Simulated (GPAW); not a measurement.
# The Y L₃ absorption edge of YTe beside the emission into the same level

YTe, hexagonal, space group P6̄m2 (No. 187); a = 4.109 Å and c = 4.062 Å. Nearest to the absorbing atom are six Te at 3.12 Å. The Y L₃ edge was computed with LDA in GPAW, from dipole transitions into the empty bands. The core level stays filled, so the final states are those of the ground state. The lines are broadened by a Gaussian of 1.5 eV full width that widens to 3.5 eV at 25 eV.

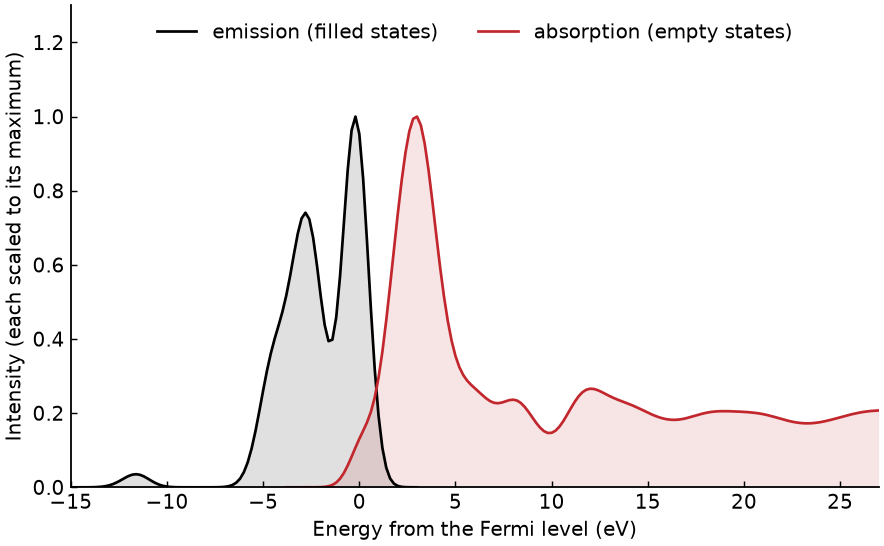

The emission is strongest 0.2 eV below the Fermi level, the absorption 2.9 eV above it. There is no gap on the mesh used, so the filled and empty parts meet. Both parts show the d and s character at the Y atom: emission that of the filled bands, absorption that of the empty ones. Such bands belong to the neighbours as well. The L₂ edge, which follows at higher energy, isn't included. The missing core hole would change the absorption, in the first few eV most of all. The run says nothing on whether this crystal structure is the stable one.

Measured cost of the runs behind these results (GPAW, LDA, YTe, 2 atoms, cutoff 430 eV), all on 4 MPI ranks of Intel Xeon Platinum 8375C at 2.90GHz (Ice Lake), shared host:

| run | k-mesh | spectrum's k-mesh | empty bands | wall time |
| --- | --- | --- | --- | --- |
| SCF | 7×7×6 | – | – | 8 s |
| core-level spectrum | 10×10×8 | 7×7×6 | 44 | 94 s |
